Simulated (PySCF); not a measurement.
# Si₄H₁₀: NMR shifts at several levels of theory, part 1 of 2

How much do the NMR shifts of Si₄H₁₀ (`[SiH3][SiH2][SiH2][SiH3]`) depend on the level of theory, and what does each level cost?

Computed with PySCF 2.14.0, with density-fitted response routines of our own, on a single molecule in the gas phase. Atoms count from 0, in the outputs and in this text.

**The experiment to reproduce.**

From C. Corminboeuf, T. Heine, J. Weber, Chem. Phys. Lett. 357 (2002) 1: 29Si shift of Si0, Si3 against TMS (phase not stated) -97.8 ppm; 29Si shift of Si1, Si2 against TMS (phase not stated) -111.1 ppm.

The runs below are set against these values where they give the same quantity.

### Step 1. Starting geometry

14 atoms, charge 0, multiplicity 1; geometry from: GFN2-xTB.

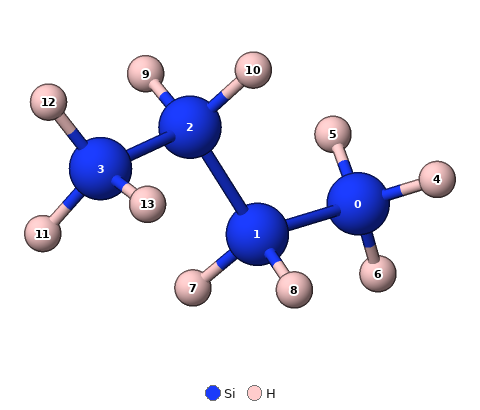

The starting geometry (silicon blue, hydrogen pink), atoms numbered.

### Step 2. Geometry optimisation at PBE0-D3(BJ)/def2-SVP

The job: settings as JSON, then the geometry in Å.

```
{"job": {"xc": "PBE0", "basis": "def2-SVP", "d3": "d3bj", "grid": 1, "kind": "geom"}, "charge": 0, "multiplicity": 1}
Si     3.034610    -0.249960     0.147730
Si     0.782210    -0.778460     0.141970
Si    -0.801070     0.862380    -0.304240
Si    -3.011130     0.215940    -0.067480
H      3.416200     0.459250     1.371950
H      3.394640     0.620320    -0.975620
H      3.917220    -1.417160     0.064280
H      0.550130    -1.896610    -0.790530
H      0.435560    -1.375220     1.445680
H     -0.570110     1.412740    -1.651670
H     -0.540440     2.024080     0.564840
H     -3.279260    -1.035990    -0.781790
H     -3.999880     1.183110    -0.552400
H     -3.330020    -0.025380     1.342940
```

Command:

```sh
OMP_NUM_THREADS=1 python probes_run.py task.json out
```

This one command runs all jobs of the session in turn.

The program printed:

```text
step   0  E = -1163.10628455  max force = 0.012085
step   1  E = -1163.11235640  max force = 0.009133
step   2  E = -1163.11320992  max force = 0.004639
step   3  E = -1163.11351259  max force = 0.001077
step   4  E = -1163.11360418  max force = 0.001036
step   5  E = -1163.11368761  max force = 0.001125
step   6  E = -1163.11372205  max force = 0.000683
step   7  E = -1163.11376503  max force = 0.000575
step   8  E = -1163.11380905  max force = 0.000689
step   9  E = -1163.11386154  max force = 0.000815
step  10  E = -1163.11390023  max force = 0.000539
step  11  E = -1163.11391495  max force = 0.000313
optimisation converged
```

Wall time 70 s (1 thread, shared host).

The steps of the relaxation:

```csv
step,energy from step 0 (eV),largest force component (eV/Å)
0,0.0000,0.6214
1,-0.1652,0.4696
2,-0.1884,0.2385
3,-0.1967,0.0554
4,-0.1992,0.0533
5,-0.2014,0.0578
6,-0.2024,0.0351
7,-0.2036,0.0296
8,-0.2048,0.0354
9,-0.2062,0.0419
10,-0.2072,0.0277
11,-0.2076,0.0161
```

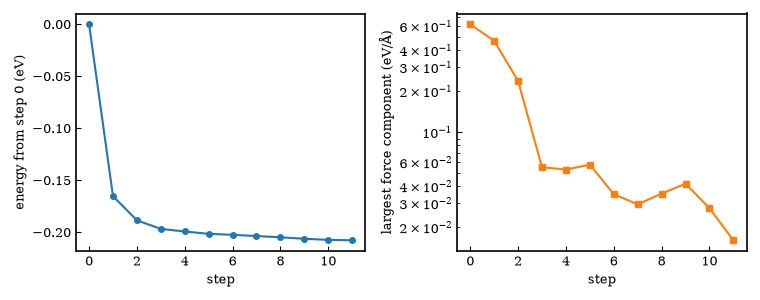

Energy and force, step by step.

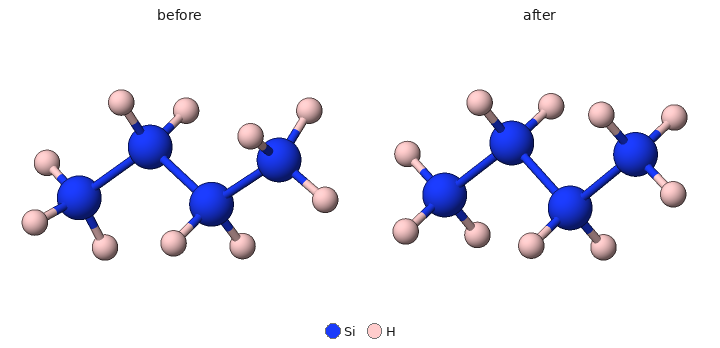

The geometry before (left) and after (right).

Close pairs (by a distance rule), those that changed most:

```csv
bond,before (Å),after (Å),change (Å)
Si0–Si1,2.314,2.344,+0.030
Si0–H4,1.465,1.495,+0.030
Si3–H12,1.466,1.495,+0.030
Si0–H6,1.466,1.495,+0.030
Si0–H5,1.466,1.495,+0.029
Si2–Si3,2.315,2.344,+0.029
Si3–H13,1.466,1.495,+0.029
Si3–H11,1.466,1.495,+0.029
```

The final coordinates are the input of the step that follows.

```csv
at the end point,value
point group (found at 0.08 Å tolerance),C2h
"rotational constants (GHz, main isotopes)","7.361, 0.823, 0.767"
dipole moment (D),0.02
```

### Step 3. Shielding tensors: PBE0/cc-pVDZ

The job: settings as JSON, then the geometry in Å.

```
{"job": {"kind": "nmr", "xc": "PBE0", "basis": "cc-pVDZ", "pop": true}, "charge": 0, "multiplicity": 1}
Si     2.949137    -0.166813     0.164599
Si     0.726529    -0.909117     0.222318
Si    -0.719523     0.879203    -0.242018
Si    -2.955952     0.181646    -0.157617
H      3.130929     0.923573     1.171623
H      3.254649     0.378699    -1.193794
H      3.904277    -1.276260     0.469660
H      0.515050    -1.989095    -0.793806
H      0.405313    -1.470654     1.573198
H     -0.402918     1.417363    -1.603825
H     -0.485009     1.973169     0.754142
H     -3.177583    -0.906167    -1.159264
H     -3.885359     1.314712    -0.455425
H     -3.260879    -0.351217     1.205869
```

Level: GIAO PBE0/cc-pVDZ NMR shielding, non-relativistic, gas phase.

The program printed:

```text
coarse grid: 12696 points
cycle   1  E = -1163.4377278287  dE = -3.440e-01  |g| = 1.106e-01  |ddm| = 6.065e+00
cycle   2  E = -1163.4414593962  dE = -3.732e-03  |g| = 3.877e-02  |ddm| = 5.270e-01
cycle   3  E = -1163.4419490669  dE = -4.897e-04  |g| = 1.967e-02  |ddm| = 1.700e-01
cycle   4  E = -1163.4421134120  dE = -1.643e-04  |g| = 2.820e-03  |ddm| = 6.843e-02
cycle   5  E = -1163.4421166066  dE = -3.195e-06  |g| = 7.300e-04  |ddm| = 1.105e-02
final grid: 101424 points
cycle   6  E = -1163.4618179381  dE = -2.509e-06  |g| = 1.029e-03  |ddm| = 1.876e-02
cycle   7  E = -1163.4618181298  dE = -1.916e-07  |g| = 6.908e-04  |ddm| = 6.143e-03
cycle   8  E = -1163.4618183238  dE = -1.940e-07  |g| = 3.215e-05  |ddm| = 2.582e-03
cycle   9  E = -1163.4618183242  dE = -4.475e-10  |g| = 4.588e-06  |ddm| = 1.366e-04
converged SCF energy = -1163.4618183242

GIAO shielding tensors (ppm)
atom      isotropic    diamagn.    paramagn.     s11        s22        s33       span
  0 Si     506.151     881.527    -375.375    500.826    501.350    516.278     15.452
  1 Si     514.610     883.861    -369.251    504.613    519.354    519.865     15.252
  2 Si     514.444     883.869    -369.425    504.980    517.924    520.428     15.448
  3 Si     506.226     881.520    -375.293    501.126    501.370    516.184     15.058
  4 H       27.708      29.123      -1.415     24.346     25.951     32.827      8.481
  5 H       27.704      29.095      -1.391     24.361     25.913     32.837      8.477
  6 H       27.475      28.003      -0.529     23.991     24.907     33.526      9.535
  7 H       27.851      30.368      -2.517     24.169     26.080     33.305      9.136
  8 H       27.854      30.391      -2.537     24.140     26.119     33.303      9.163
  9 H       27.852      30.419      -2.567     24.134     26.156     33.267      9.132
 10 H       27.855      30.435      -2.580     24.106     26.186     33.272      9.166
 11 H       27.704      29.072      -1.368     24.361     25.898     32.852      8.492
 12 H       27.478      28.009      -0.531     23.996     24.932     33.508      9.512
 13 H       27.704      29.083      -1.379     24.362     25.898     32.852      8.489
```

Wall time 11 s (1 thread, shared host).

Shifts follow as δ = σ(reference) − σ, with reference shieldings (ppm) from runs at the same level and on the same kind of geometry: 1H TMS 31.29, 29Si TMS 418.6. The references are single molecules in the gas phase. Atoms listed in one row are averaged.

```csv
atoms,environment,σ (ppm),δ (ppm),measured
"H4, H5, H6, H11, H12, H13",hydrogen on a silicon bonded to Si,27.63,3.66,–
"H7, H8, H9, H10",hydrogen on a silicon bonded to 2 Si,27.85,3.44,–
"Si0, Si3","silicon bonded to Si, 3 H",506.2,-87.6,-97.8
"Si1, Si2","silicon bonded to 2 Si, 2 H",514.5,-95.9,-111.1
```

Sources of the measured values: C. Corminboeuf, T. Heine, J. Weber, Chem. Phys. Lett. 357 (2002) 1, against TMS.

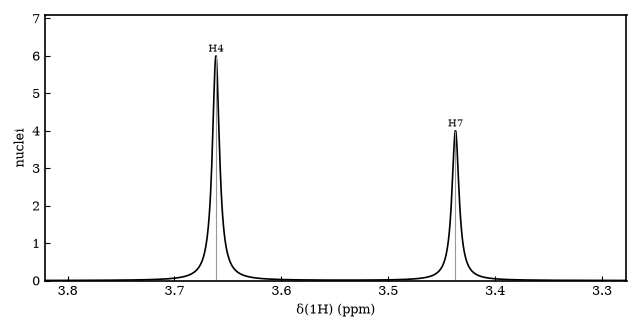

1H lines at the computed shifts, without couplings. Lines are broadened to a width of 0.01 ppm (Lorentzian).

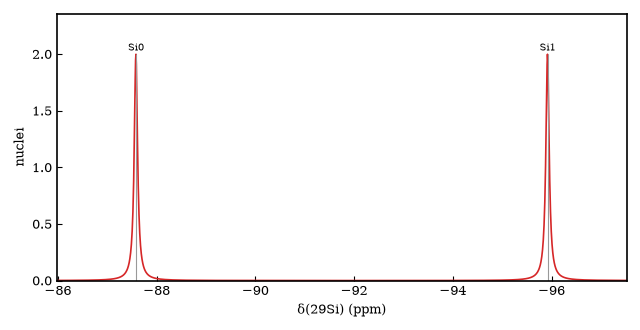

29Si lines at the computed shifts, without couplings. Lines are broadened to a width of 0.08 ppm (Lorentzian).

The run also stored atomic charges by several schemes (e):

```csv
atoms,Mulliken,IAO,Hirshfeld,ESP fit
"Si0, Si3",0.10,0.28,0.21,0.09
"Si1, Si2",0.00,0.14,0.14,0.10
```

IAO charges:

Si0 0.28; Si1 0.14; Si2 0.14; Si3 0.28; H4 -0.09; H5 -0.09; H6 -0.09; H7 -0.08; H8 -0.08; H9 -0.08; H10 -0.08; H11 -0.09; H12 -0.09; H13 -0.09

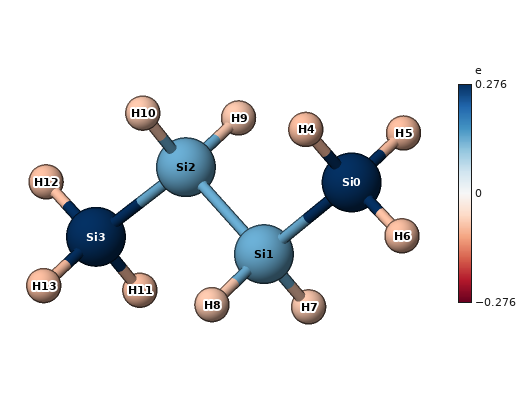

IAO charges, as colours on the atoms.

Mayer bond orders: Si0–Si1 0.98, Si1–Si2 0.95, Si2–Si3 0.98.

### Step 4. NMR shieldings: PBE0/cc-pVTZ

Settings changed since step 3:

```diff
@@ -1,2 +1,2 @@
-{"job": {"kind": "nmr", "xc": "PBE0", "basis": "cc-pVDZ", "pop": true}, "charge": 0, "multiplicity": 1}
+{"job": {"kind": "nmr", "xc": "PBE0", "basis": "cc-pVTZ", "pop": true}, "charge": 0, "multiplicity": 1}
 Si     2.949137    -0.166813     0.164599
```

Method: GIAO PBE0/cc-pVTZ NMR shielding, non-relativistic, gas phase.

The program printed:

```text
coarse grid: 12696 points
cycle   1  E = -1163.4923372102  dE = -3.994e-01  |g| = 1.693e-01  |ddm| = 6.255e+00
cycle   2  E = -1163.4971087182  dE = -4.772e-03  |g| = 6.133e-02  |ddm| = 5.291e-01
cycle   3  E = -1163.4976179658  dE = -5.092e-04  |g| = 1.782e-02  |ddm| = 1.098e-01
cycle   4  E = -1163.4977169632  dE = -9.900e-05  |g| = 6.093e-03  |ddm| = 5.590e-02
cycle   5  E = -1163.4977324095  dE = -1.545e-05  |g| = 1.068e-03  |ddm| = 1.526e-02
cycle   6  E = -1163.4977328055  dE = -3.960e-07  |g| = 1.041e-04  |ddm| = 2.520e-03
final grid: 101424 points
cycle   7  E = -1163.5172964001  dE = -1.726e-05  |g| = 7.739e-04  |ddm| = 5.181e-02
cycle   8  E = -1163.5172965121  dE = -1.119e-07  |g| = 3.957e-04  |ddm| = 3.156e-03
cycle   9  E = -1163.5172965464  dE = -3.432e-08  |g| = 7.453e-05  |ddm| = 8.967e-04
cycle  10  E = -1163.5172965482  dE = -1.797e-09  |g| = 1.512e-05  |ddm| = 2.332e-04
cycle  11  E = -1163.5172965483  dE = -8.458e-11  |g| = 1.969e-06  |ddm| = 3.447e-05
converged SCF energy = -1163.5172965483

GIAO shielding tensors (ppm)
atom      isotropic    diamagn.    paramagn.     s11        s22        s33       span
  0 Si     461.094     885.970    -424.876    456.576    458.891    467.815     11.239
  1 Si     474.486     888.290    -413.804    466.766    473.684    483.008     16.242
  2 Si     474.297     888.292    -413.994    467.092    474.240    481.560     14.468
  3 Si     461.207     885.987    -424.780    457.003    458.981    467.638     10.635
  4 H       27.631      29.104      -1.473     24.453     25.989     32.452      7.999
  5 H       27.627      29.074      -1.447     24.467     25.952     32.463      7.996
  6 H       27.408      27.988      -0.580     24.138     24.972     33.114      8.976
  7 H       27.759      30.482      -2.724     24.288     26.067     32.922      8.634
  8 H       27.761      30.503      -2.742     24.258     26.105     32.920      8.662
  9 H       27.759      30.532      -2.773     24.252     26.142     32.882      8.630
 10 H       27.761      30.546      -2.785     24.223     26.173     32.887      8.664
 11 H       27.628      29.054      -1.426     24.471     25.936     32.479      8.008
 12 H       27.411      27.998      -0.587     24.142     24.997     33.095      8.953
 13 H       27.629      29.066      -1.437     24.472     25.935     32.478      8.006
```

It took 42 s on 1 thread, shared host.

In short: δ Si0 -101.2, Si1 -114.4, H4 3.74, H7 3.53 ppm (means over like atoms).

(Continued in part 2 of 2.)
